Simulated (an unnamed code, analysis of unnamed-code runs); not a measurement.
## H_O in LiLaO2 (P2_1/c), charge 0

Wanted: the geometry of H_O at charge 0 in LiLaO2 (P2_1/c), and the states that it brings. We take a cell of 64 host atoms with 1 O taken out and 1 H put in.

Program: the unnamed code. Level of theory: plane-wave PAW DFT, PBEsol; relaxation and single points of a defect supercell. Results are calculated unless marked as measured.

## 1. Set-up

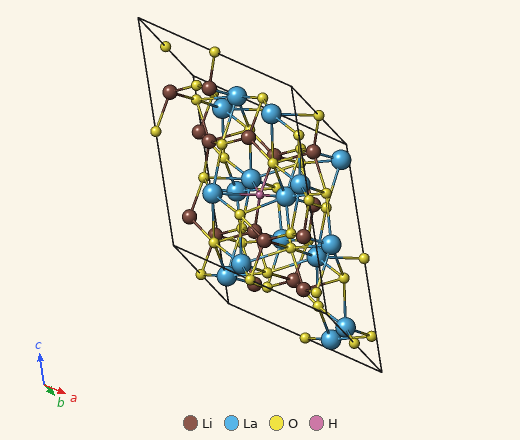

The cell as given, slightly off an axis (lithium brown, lanthanum blue, oxygen yellow, hydrogen pink). Bonds to atoms that aren't drawn are left out. Some periodic images of atoms are drawn too.

The cell holds 64 atoms: 16 Li, 16 La, 31 O and 1 H. Its edges and angles: a = 10.981 Å, b = 9.563 Å, c = 10.981 Å, α = 111.2°, β = 111.8°, γ = 111.1°. It derives from LiLaO2 (space group P2_1/c). Nearest the centre at fractional (0.417, 0.315, 0.529): H57 at 0.00 Å, Li1 at 1.91 Å, Li7 at 1.99 Å, La23 at 2.41 Å, La25 at 2.45 Å, La17 at 2.50 Å, Li12 at 2.87 Å, O40 at 3.02 Å.

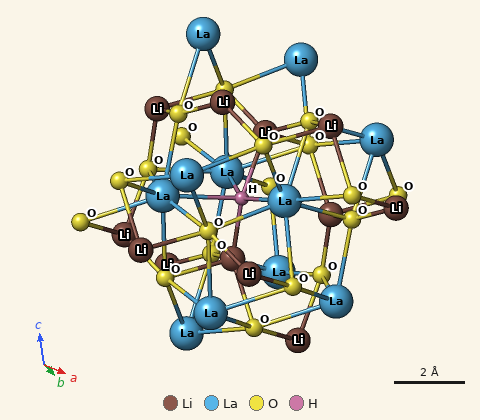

The atoms within 5 Å of the centre.

The host's dielectric constants go in as inputs: (4.50, 4.58, 4.51) for the electrons alone, principal values (19.87, 20.07, 24.42) with the ions, from a response run on this crystal (DFPT, PBEsol) at that run's own cell.

The cell's shortest repeat is 9.6 Å.

The total moment is held at 1 μB.

## 2. Relaxing the atoms, PBEsol

Each atom starts 0.08 Å or so off its site in a random direction. Forces are taken at the zone centre alone. The electron count is odd, so at least one spin is unpaired; this run locks the moment at 1 μB.

q0_M1.relax_smeared/input.yaml reads:

```yaml
crystal:
  lattice:
    - [-7.10172383, 6.15869257, 5.67639954]
    - [4.55785073, -6.15869257, 5.72242795]
    - [7.10172383, 6.15869257, -5.67639954]
  atoms:
    - { symbol: Li, position: [0.33570452, 0.3238903, 0.34722589] }
    - { symbol: Li, position: [0.33570452, 0.8238903, 0.84722589] }
    - { symbol: Li, position: [0.83570452, 0.3238903, 0.84722589] }
    - { symbol: Li, position: [0.83570452, 0.8238903, 0.34722589] }
    - { symbol: Li, position: [0.02333559, 0.4261097, 0.26181421] }
    - { symbol: Li, position: [0.02333559, 0.9261097, 0.76181421] }
    - { symbol: Li, position: [0.52333559, 0.4261097, 0.76181421] }
    - { symbol: Li, position: [0.52333559, 0.9261097, 0.26181421] }
    - { symbol: Li, position: [0.16429548, 0.1761097, 0.65277411] }
    - { symbol: Li, position: [0.16429548, 0.6761097, 0.15277411] }
    - { symbol: Li, position: [0.66429548, 0.1761097, 0.15277411] }
    - { symbol: Li, position: [0.66429548, 0.6761097, 0.65277411] }
    - { symbol: Li, position: [0.47666441, 0.0738903, 0.73818579] }
    - { symbol: Li, position: [0.47666441, 0.5738903, 0.23818579] }
    - { symbol: Li, position: [0.97666441, 0.0738903, 0.23818579] }
    - { symbol: Li, position: [0.97666441, 0.5738903, 0.73818579] }
    - { symbol: La, position: [0.31346854, 0.49787746, 0.61403179] }
    - { symbol: La, position: [0.31346854, 0.99787746, 0.11403179] }
    - { symbol: La, position: [0.81346854, 0.49787746, 0.11403179] }
    - { symbol: La, position: [0.81346854, 0.99787746, 0.61403179] }
    - { symbol: La, position: [0.11615433, 0.25212254, 0.06559107] }
    - { symbol: La, position: [0.11615433, 0.75212254, 0.56559107] }
    - { symbol: La, position: [0.61615433, 0.25212254, 0.56559107] }
    - { symbol: La, position: [0.61615433, 0.75212254, 0.06559107] }
    - { symbol: La, position: [0.18653146, 0.00212254, 0.38596821] }
    - { symbol: La, position: [0.18653146, 0.50212254, 0.88596821] }
    - { symbol: La, position: [0.68653146, 0.00212254, 0.88596821] }
    - { symbol: La, position: [0.68653146, 0.50212254, 0.38596821] }
    - { symbol: La, position: [0.38384567, 0.24787746, 0.93440893] }
    - { symbol: La, position: [0.38384567, 0.74787746, 0.43440893] }
    - { symbol: La, position: [0.88384567, 0.24787746, 0.43440893] }
    - { symbol: La, position: [0.88384567, 0.74787746, 0.93440893] }
    - { symbol: O, position: [0.12729314, 0.05250471, 0.16469353] }
    - { symbol: O, position: [0.12729314, 0.55250471, 0.66469353] }
    - { symbol: O, position: [0.62729314, 0.05250471, 0.66469353] }
    - { symbol: O, position: [0.62729314, 0.55250471, 0.16469353] }
    - { symbol: O, position: [0.11218881, 0.19749529, 0.82478842] }
    - { symbol: O, position: [0.11218881, 0.69749529, 0.32478842] }
    - { symbol: O, position: [0.61218881, 0.19749529, 0.32478842] }
    - { symbol: O, position: [0.61218881, 0.69749529, 0.82478842] }
    - { symbol: O, position: [0.37270686, 0.44749529, 0.83530647] }
    - { symbol: O, position: [0.37270686, 0.94749529, 0.33530647] }
    - { symbol: O, position: [0.87270686, 0.44749529, 0.33530647] }
    - { symbol: O, position: [0.87270686, 0.94749529, 0.83530647] }
    - { symbol: O, position: [0.38781119, 0.30250471, 0.17521158] }
    - { symbol: O, position: [0.38781119, 0.80250471, 0.67521158] }
    - { symbol: O, position: [0.88781119, 0.30250471, 0.67521158] }
    - { symbol: O, position: [0.88781119, 0.80250471, 0.17521158] }
    - { symbol: O, position: [0.08328271, 0.18499896, 0.47130777] }
    - { symbol: O, position: [0.08328271, 0.68499896, 0.97130777] }
    - { symbol: O, position: [0.58328271, 0.18499896, 0.97130777] }
    - { symbol: O, position: [0.58328271, 0.68499896, 0.47130777] }
    - { symbol: O, position: [0.28630881, 0.06500104, 0.64828375] }
    - { symbol: O, position: [0.28630881, 0.56500104, 0.14828375] }
    - { symbol: O, position: [0.78630881, 0.06500104, 0.14828375] }
    - { symbol: O, position: [0.78630881, 0.56500104, 0.64828375] }
    - { symbol: H, position: [0.41671729, 0.31500104, 0.52869223] }
    - { symbol: O, position: [0.41671729, 0.81500104, 0.02869223] }
    - { symbol: O, position: [0.91671729, 0.31500104, 0.02869223] }
    - { symbol: O, position: [0.91671729, 0.81500104, 0.52869223] }
    - { symbol: O, position: [0.21369119, 0.43499896, 0.35171625] }
    - { symbol: O, position: [0.21369119, 0.93499896, 0.85171625] }
    - { symbol: O, position: [0.71369119, 0.43499896, 0.85171625] }
    - { symbol: O, position: [0.71369119, 0.93499896, 0.35171625] }
  host:
    repeats: [1, 1, 1]
    atoms:
      - { symbol: Li, position: [0.33570452, 0.3238903, 0.34722589] }
      - { symbol: Li, position: [0.33570452, 0.8238903, 0.84722589] }
      # ... 62 more atoms of the perfect host
basis:
  ecutwfc: 420
  xc_grid: 2
hamiltonian:
  xc: pbesol
kpoints:
  mp_grid: { grid: [1, 1, 1] }
magnetization:
  spin_polarized: true
  initial_magnetization: 1
  spin_locking: { lock_magnetization: hard }
scf:
  occupations: { method: fermi_dirac, width: 0.01 }
  max_iter: 80
output:
  forces: true
  charged_corrections:
    epsilon: [4.5, 4.58, 4.51]
    static_epsilon: [[20.94, 0.0, 1.74], [0.0, 19.87, 0.0], [1.74, 0.0, 23.55]]
    defect_position: [0.416717, 0.315001, 0.528692]
relax:
  f_tol: 0.01
  max_steps: 80
  random_displacement: { amplitude: 0.08, seed: 9695 }
checkpoint:
  write: "../q0_M1.relax_smeared.run"
  compress: false
  write_wavefunctions: true
  write_every: 100000
```

Started as:

```console
dft run input.yaml --threads 4 --pin off --max-ram 7536MiB --backend cpu --events-out ev --progress --plain --runs-dir out
```

Numbers of over 12 decimals in the logs are rounded to 6 here.

Log:

```text
[... repeated set-up lines and file paths are left out, and long positions are rounded to six places ...]
Warning: where an SCF of this run starts from atoms to list the orders of its open shells, La (sites 16, 17, 18, 19, 20, 21, 22, 23, 24, 25, 26, 27, 28, 29, 30, 31, from 0) starts with 0.13 μB on its 4f shell, in the place of the 0.02 μB that the deck gives [...]
Engine: dft, x86_64-unknown-linux-gnu
Pseudopotentials: kind: paw
Pseudopotential: Li, paw, valence charge 3, recommended cutoff 420 eV (normal), Li.paw
Pseudopotential: La, paw, valence charge 11, recommended cutoff 420 eV (normal), La.paw
Pseudopotential: O, paw, valence charge 6, recommended cutoff 420 eV (normal), O.paw
Pseudopotential: H, paw, valence charge 1, recommended cutoff 420 eV (normal), H.paw
Functional definition: PBEsol
  exchange = pbesol_x
  correlation = pbesol_c
Crystal: 64 atoms, lattice volume = 819.245 Å³
Basis set: ecut = 420 eV, 16015 PW (Γ), exchange–correlation on 150×128×150 points (8 copies of the dense FFT grid, shifted against one another)
Bands: 270, of which v1, the nominal top of the filled ones, is band 206 counted from 1 (205 counted from 0)
Symmetry: 1 space group operations
k-points: 1
Non-local potential: Li, projectors of the file, l = 0: 3, l = 1: 2, l = 2: 1
Non-local potential: La, projectors of the file, l = 0: 3, l = 1: 2, l = 2: 2, l = 3: 3
Non-local potential: O, projectors of the file, l = 0: 2, l = 1: 2, l = 2: 1
Non-local potential: H, projectors of the file, l = 0: 2, l = 1: 1
PAW form: soft (Blöchl's): semilocal exchange-correlation on the pseudo side does not see the compensation charge
PAW frozen core: La, regenerated for the run's functional, and the local potential with it (the file was generated under x = pbe(κ = 0.804, μ = 0.219515), c = pbe(β = 0.066725))
PAW frozen core: O, regenerated for the run's functional, and the local potential with it (the file was generated under x = pbe(κ = 0.804, μ = 0.219515), c = pbe(β = 0.066725))
PAW one-centre angular grid: Li, 110 points (default); XC on 64 Gauss nodes
PAW one-centre angular grid: La, 590 points (default); XC on 64 Gauss nodes
PAW one-centre angular grid: O, 110 points (default); XC on 64 Gauss nodes
PAW one-centre angular grid: H, 110 points (default); XC on 64 Gauss nodes
Initial density: superposition of atomic densities (chi_scale 0.1, normalization cell, long waves kept (reshape's long-wave potential 0.22 eV rms))
Starting moments: Σ|m| = 1 μB on 64 of 64 sites
Initial wavefunctions: pseudopotential atomic-orbital guess
Functional: x = pbesol(κ = 0.804, μ = 0.123457), c = pbesol(β = 0.046)
SCF iter   1: F=—  HF=-119306.600213 eV  |F-HF|=—  |Δ(HF+E_count)|=         —  Δρ=4.46e-2 (↑4.42e-2 ↓4.46e-2)  dr2=8.65e1  dr2_m=2.54e-1  M=1.000 μB ∫|m|=1.096 μB  β_m=0.30  ethr=3.10e-3  ⟨swp⟩=8.0  Hψ=2114  notcnv=0  defer=47
preconditioner: auto → Resta (q_TF=auto, 2.432 Å⁻¹)  ε∞=6.6  [insulator: Δε(μ)=0.176 eV  Ē_g=10.252 eV  σ=0.010 eV  W_gap=1.00  n_scr=198 (ndim 8)  ℏωp=24.2 eV  f_vac=0.000  D(μ)=0.03/eV (n_scr^D=0)  ε∞_Penn≈6.6]
spin=Collinear: Resta preconditioning applied to the charge; magnetization (m = ρ↑ − ρ↓) channel mixes plain (no charge-response kernel on spin).
SCF iter   2: F=—  HF=-119281.376483 eV  |F-HF|=—  |Δ(HF+E_count)|=    2.52e1  Δρ=1.67e-2 (↑1.57e-2 ↓1.67e-2)  dr2=1.15e1  dr2_m=1.57e-1  M=1.000 μB ∫|m|=1.133 μB  β_m=0.33  ethr=3.10e-3  ⟨swp⟩=7.5  Hψ=1056  notcnv=0  defer=115
SCF iter   3: F=—  HF=-119302.053959 eV  |F-HF|=—  |Δ(HF+E_count)|=    2.07e1  Δρ=1.07e-2 (↑1.07e-2 ↓1.07e-2)  dr2=5.24e0  dr2_m=6.88e-2  M=1.000 μB ∫|m|=1.154 μB  β_m=0.56  ethr=2.80e-3  ⟨swp⟩=6.5  Hψ=774  notcnv=0  defer=113
SCF iter   4: F=—  HF=-119325.593433 eV  |F-HF|=—  |Δ(HF+E_count)|=    2.35e1  Δρ=6.37e-3 (↑6.37e-3 ↓6.16e-3)  dr2=1.40e0  dr2_m=8.37e-3  M=1.000 μB ∫|m|=1.105 μB  β_m=0.62  ethr=1.27e-3  ⟨swp⟩=7.5  Hψ=832  notcnv=0  defer=113
SCF iter   5: F=—  HF=-119326.314089 eV  |F-HF|=—  |Δ(HF+E_count)|=   7.21e-1  Δρ=2.27e-3 (↑2.27e-3 ↓2.20e-3)  dr2=2.03e-1  dr2_m=5.95e-4  M=1.000 μB ∫|m|=1.101 μB  β_m=0.74  ethr=3.40e-4  ⟨swp⟩=6.5  Hψ=856  notcnv=0  defer=114
SCF iter   6: F=—  HF=-119326.519140 eV  |F-HF|=—  |Δ(HF+E_count)|=         —  Δρ=1.33e-3 (↑1.33e-3 ↓1.33e-3)  dr2=5.54e-2  dr2_m=1.26e-4  M=1.000 μB ∫|m|=1.108 μB  β_m=0.74  ethr=4.95e-5  ⟨swp⟩=6.5  Hψ=901  notcnv=0  defer=113
Mixer restart at iter 6: flushing history
SCF iter   7: F=—  HF=-119326.576493 eV  |F-HF|=—  |Δ(HF+E_count)|=   5.74e-2  Δρ=9.98e-4 (↑9.98e-4 ↓9.97e-4)  dr2=2.85e-2  dr2_m=1.86e-5  M=1.000 μB ∫|m|=1.109 μB  β_m=0.63  ethr=1.35e-5  ⟨swp⟩=5.5  Hψ=936  notcnv=0  defer=113
SCF iter   8: F=—  HF=-119326.585107 eV  |F-HF|=—  |Δ(HF+E_count)|=   8.61e-3  Δρ=2.64e-4 (↑2.64e-4 ↓2.60e-4)  dr2=3.75e-3  dr2_m=8.94e-6  M=1.000 μB ∫|m|=1.109 μB  β_m=0.81  ethr=6.93e-6  ⟨swp⟩=3.5  Hψ=1218  notcnv=0  defer=113
SCF iter   9: F=—  HF=-119326.588014 eV  |F-HF|=—  |Δ(HF+E_count)|=   2.91e-3  Δρ=7.92e-5 (↑7.89e-5 ↓7.92e-5)  dr2=3.11e-4  dr2_m=2.45e-7  M=1.000 μB ∫|m|=1.109 μB  β_m=0.85  ethr=9.12e-7  ⟨swp⟩=2.0  Hψ=745  notcnv=0  defer=113
SCF iter  10: F=—  HF=-119326.588042 eV  |F-HF|=—  |Δ(HF+E_count)|=   2.78e-5  Δρ=6.51e-5 (↑6.48e-5 ↓6.51e-5)  dr2=1.16e-4  dr2_m=6.36e-8  M=1.000 μB ∫|m|=1.110 μB  β_m=0.70  ethr=7.56e-8  ⟨swp⟩=2.0  Hψ=892  notcnv=0  defer=113
SCF iter  11: F=—  HF=-119326.588083 eV  |F-HF|=—  |Δ(HF+E_count)|=   4.13e-5  Δρ=1.08e-5 (↑1.08e-5 ↓1.05e-5)  dr2=3.32e-6  dr2_m=4.56e-8  M=1.000 μB ∫|m|=1.110 μB  β_m=0.85  ethr=2.82e-8  ⟨swp⟩=2.0  Hψ=875  notcnv=0  defer=113
SCF iter  12: F=-119326.588085 eV  HF=-119326.588085 eV  |F-HF|=1.53e-7  |Δ(HF+E_count)|=   1.81e-6  Δρ=3.79e-6 (↑3.79e-6 ↓3.79e-6)  dr2=4.79e-7  dr2_m=3.26e-9  M=1.000 μB ∫|m|=1.110 μB  ethr=6.08e-10  ⟨swp⟩=2.5  Hψ=1682  notcnv=0
SCF 1 converged in 12 iterations: F = -119326.588085 eV  dr2 = 4.79e-7
  greatest PAW one-centre occupation: 1.000 electrons in one spin orbital (limit 2), on the Li atom at site 0 (counted from 0), in its partial waves of l = 0
relax step   1: F+E_penalty+E_count = -119326.58808483 eV  Δ(F+E_penalty+E_count) = +0.000e0 eV  max|allowed force component| = 1.478e0 eV/Å  Δτ_max = 0.0000 Å  (12 SCF iters, dr2 threshold 2.50e-6 eV, accepted)
[... the SCF cycles and remarks between the steps are left out from here to the last step ...]
relax step   2: F+E_penalty+E_count = -119327.48014835 eV  Δ(F+E_penalty+E_count) = -8.921e-1 eV  max|allowed force component| = 1.629e0 eV/Å  Δτ_max = 0.1983 Å  (7 SCF iters, dr2 threshold 1.00e-4 eV, accepted)
relax step   3: F+E_penalty+E_count = -119328.09592074 eV  Δ(F+E_penalty+E_count) = -6.158e-1 eV  max|allowed force component| = 7.635e-1 eV/Å  Δτ_max = 0.2000 Å  (7 SCF iters, dr2 threshold 1.00e-4 eV, accepted)
relax step   4: F+E_penalty+E_count = -119328.36323418 eV  Δ(F+E_penalty+E_count) = -2.673e-1 eV  max|allowed force component| = 2.226e-1 eV/Å  Δτ_max = 0.1675 Å  (5 SCF iters, dr2 threshold 1.00e-4 eV, accepted)
relax step   5: F+E_penalty+E_count = -119328.37079421 eV  Δ(F+E_penalty+E_count) = -7.560e-3 eV  max|allowed force component| = 2.941e-1 eV/Å  Δτ_max = 0.1472 Å  (7 SCF iters, dr2 threshold 4.21e-6 eV, accepted)
relax step   6: F+E_penalty+E_count = -119328.40750253 eV  Δ(F+E_penalty+E_count) = -3.671e-2 eV  max|allowed force component| = 1.983e-1 eV/Å  Δτ_max = 0.1382 Å  (6 SCF iters, dr2 threshold 7.35e-6 eV, accepted)
relax step   7: F+E_penalty+E_count = -119328.41550856 eV  Δ(F+E_penalty+E_count) = -8.006e-3 eV  max|allowed force component| = 1.032e-1 eV/Å  Δτ_max = 0.0903 Å  (6 SCF iters, dr2 threshold 1.79e-5 eV, accepted)
relax step   8: F+E_penalty+E_count = -119328.42209214 eV  Δ(F+E_penalty+E_count) = -6.584e-3 eV  max|allowed force component| = 3.241e-2 eV/Å  Δτ_max = 0.0260 Å  (6 SCF iters, dr2 threshold 2.88e-6 eV, accepted)
relax step   9: F+E_penalty+E_count = -119328.42279194 eV  Δ(F+E_penalty+E_count) = -6.998e-4 eV  max|allowed force component| = 1.512e-2 eV/Å  Δτ_max = 0.0045 Å  (6 SCF iters, dr2 threshold 1.04e-7 eV, accepted)
SCF iter   1: F=—  HF=-119328.422625 eV  |F-HF|=—  |Δ(HF+E_count)|=         —  Δρ=5.00e-5 (↑4.77e-5 ↓5.00e-5)  dr2=8.25e-5  dr2_m=3.81e-7  M=1.000 μB ∫|m|=1.095 μB  β_m=0.65  ethr=1.75e-7  ⟨swp⟩=4.5  Hψ=1305  notcnv=0  defer=116
SCF iter   2: F=—  HF=-119328.422937 eV  |F-HF|=—  |Δ(HF+E_count)|=   3.12e-4  Δρ=2.20e-5 (↑2.11e-5 ↓2.20e-5)  dr2=1.62e-5  dr2_m=6.61e-8  M=1.000 μB ∫|m|=1.095 μB  β_m=0.64  ethr=2.01e-8  ⟨swp⟩=2.0  Hψ=808  notcnv=0  defer=116
SCF iter   3: F=—  HF=-119328.422934 eV  |F-HF|=—  |Δ(HF+E_count)|=   2.95e-6  Δρ=1.01e-5 (↑9.70e-6 ↓1.01e-5)  dr2=3.54e-6  dr2_m=4.37e-9  M=1.000 μB ∫|m|=1.095 μB  β_m=0.60  ethr=3.93e-9  ⟨swp⟩=2.0  Hψ=951  notcnv=0  defer=116
SCF iter   4: F=—  HF=-119328.422934 eV  |F-HF|=—  |Δ(HF+E_count)|=   3.10e-8  Δρ=2.76e-6 (↑2.74e-6 ↓2.76e-6)  dr2=2.86e-7  dr2_m=1.30e-9  M=1.000 μB ∫|m|=1.095 μB  β_m=0.76  ethr=8.61e-10  ⟨swp⟩=2.0  Hψ=891  notcnv=0  defer=116
SCF iter   5: F=-119328.422934 eV  HF=-119328.422934 eV  |F-HF|=4.80e-9  |Δ(HF+E_count)|=   8.81e-8  Δρ=6.98e-7 (↑6.68e-7 ↓6.98e-7)  dr2=1.60e-8  dr2_m=1.66e-10  M=1.000 μB ∫|m|=1.095 μB  ethr=2.43e-11  ⟨swp⟩=1.5  Hψ=1705  notcnv=0
SCF 10 converged in 5 iterations: F = -119328.422934 eV  dr2 = 1.60e-8
relax step  10: F+E_penalty+E_count = -119328.42293404 eV  Δ(F+E_penalty+E_count) = -1.421e-4 eV  max|allowed force component| = 6.363e-3 eV/Å  Δτ_max = 0.0036 Å  (5 SCF iters, accepted)
NSCF: frozen V_eff on 1 k-points
the band table was solved once a step of the walk had ended and its energy, with any forces and stress, was formed, with the checks that follow a solve (2617 applications of the Hamiltonian). They found nothing against the state; [...]
SCF converged after 5 iterations
Magnetization: 1.0000 μB (206.0000 up, 205.0000 down)
Absolute magnetization: 1.1026 μB (∫|ρ↑−ρ↓|, with the PAW one-centre terms)
Spin contamination: 0.0022 ħ² per cell (⟨S²⟩ above its minimum at these occupations)
Per-site moments (μB) at R_I (Å): [(0.018858, 0.813614), (0.000139304, 0.788225), (0.000773095, 0.785592), [... 61 left out ...]
Free energy (F): -119328.422934 eV
Harris-Foulkes:  -119328.422934 eV  (|F-HF|=4.80e-9)
Internal energy: -119328.422934 eV  (E = F + TS)
E sigma→0 (E₀):  -119328.422934 eV
Fermi energy:    11.963913 (↑ 12.116308, ↓ 10.380013) eV
--- Per-component energies (eV) ---
  E_band       = -1298.281786
  E_kinetic    = 8911.797035
  E_local      = -16106.789890  (includes V_loc(G=0)·N_el)
  E_nonlocal   = 2539.121288
  E_hartree    = 5623.900831
  E_xc         = -4695.537661
  E_vxc        = -5545.122559  (∫ρ·V_xc dr)
  E_paw        = -90304.841654  (= ΣΔE_a)
  E_vpaw       = -2345.162975  (= ΣTr[D̂ρ^β])
  E_aug_tail   = 0.073880  (compensation charges beyond the density's cutoff)
  E_ewald      = -25299.952841
  E_core_change = 3.806076  (= ΣΔE_core)
  E_smearing   = -0.000000  (= −TS)
  E_closure    = 0.000000  (closes the sum)
  Σ components = -119328.422934   (vs F -119328.422934, Δ=0.00e0)
--- Forces (eV/Å), atoms counted from 1 ---
  atom   1  Li    -0.00041147    -0.00092457     0.00636282
  atom   2  Li    -0.00107935    -0.00001241    -0.00180318
  [... 4 atoms left out ...]
  atom   7  Li    -0.00017581     0.00101077    -0.00065190
  [... 4 atoms left out ...]
  atom  12  Li    -0.00130571    -0.00141867    -0.00064392
  [... 4 atoms left out ...]
  atom  17  La    -0.00321616     0.00231913    -0.00108511
  [... 5 atoms left out ...]
  atom  23  La     0.00032330     0.00270671     0.00026200
  [... 1 atom left out ...]
  atom  25  La    -0.00207233    -0.00438754    -0.00132870
  [... 14 atoms left out ...]
  atom  40  O     -0.00232891    -0.00104660    -0.00319384
  [... 1 atom left out ...]
  atom  42  O     -0.00081781    -0.00306784     0.00260942
  [... 6 atoms left out ...]
  atom  49  O      0.00126197     0.00270904     0.00524933
  [... 7 atoms left out ...]
  atom  57  H      0.00185108     0.00109993    -0.00037658
  [... 7 atoms left out ...]
  max |Σ_I F_I| component: 3.04e-5 eV/Å
--- Band table (eV) ---
  k-point 0 ↑: bands = ["-34.1935", "-34.1134", "-34.0522", "-34.0200", [... 262 left out ...] "13.9779", "13.9841", "13.9894", "14.0044"]
  k-point 0 ↓: bands = ["-34.1573", "-34.0986", "-34.0519", "-34.0198", [... 262 left out ...] "13.9871", "13.9988", "14.0035", "14.0160"]
--- Relaxed structure (10 steps of the walk, 10 accepted, 0 SCFs on fresh bases) ---
  F+E_penalty+E_count = -119328.42293404 eV   max|allowed force component| = 6.363e-3 eV/Å
  atoms:
    - { symbol: Li, position: [0.337125, 0.328688, 0.339410] }
    - { symbol: Li, position: [0.338497, 0.833264, 0.852224] }
    [... 4 atoms left out ...]
    - { symbol: Li, position: [0.523660, 0.429608, 0.773673] }
    [... 4 atoms left out ...]
    - { symbol: Li, position: [0.667647, 0.682247, 0.653811] }
    [... 4 atoms left out ...]
    - { symbol: La, position: [0.311378, 0.506381, 0.618756] }
    [... 5 atoms left out ...]
    - { symbol: La, position: [0.619869, 0.252914, 0.565841] }
    [... 1 atom left out ...]
    - { symbol: La, position: [0.180021, -0.006395, 0.380656] }
    [... 14 atoms left out ...]
    - { symbol: O, position: [0.607246, 0.691009, 0.817709] }
    [... 1 atom left out ...]
    - { symbol: O, position: [0.373265, 0.949365, 0.337752] }
    [... 6 atoms left out ...]
    - { symbol: O, position: [0.089815, 0.189944, 0.469998] }
    [... 7 atoms left out ...]
    - { symbol: H, position: [0.415285, 0.318186, 0.542541] }
    [... 7 atoms left out ...]
```

Elapsed: 2.2 min, on 4 threads of Intel Xeon Platinum 8375C at 2.90GHz (Ice Lake), shared host; peak memory 1.7 GiB; 7.7 min of CPU time.

(Continued in part 2 of 2.)

[Logs are printed without paths, hosts, clocks, repeated set-up lines and the standing remarks that a program may print on its own settings, such as how far it seeks lower states.]

[Hosts, paths, dates, database ids (printed as entryN), source tags and the programs' standing remarks are cut or masked in the printed files.]

[A defect's name tells the site on which it was built; relaxed atoms can leave that site.]

[For some hosts the program warned that the k-mesh of the response run may be too coarse for force constants and the static dielectric constant; such warnings are not shown here.]
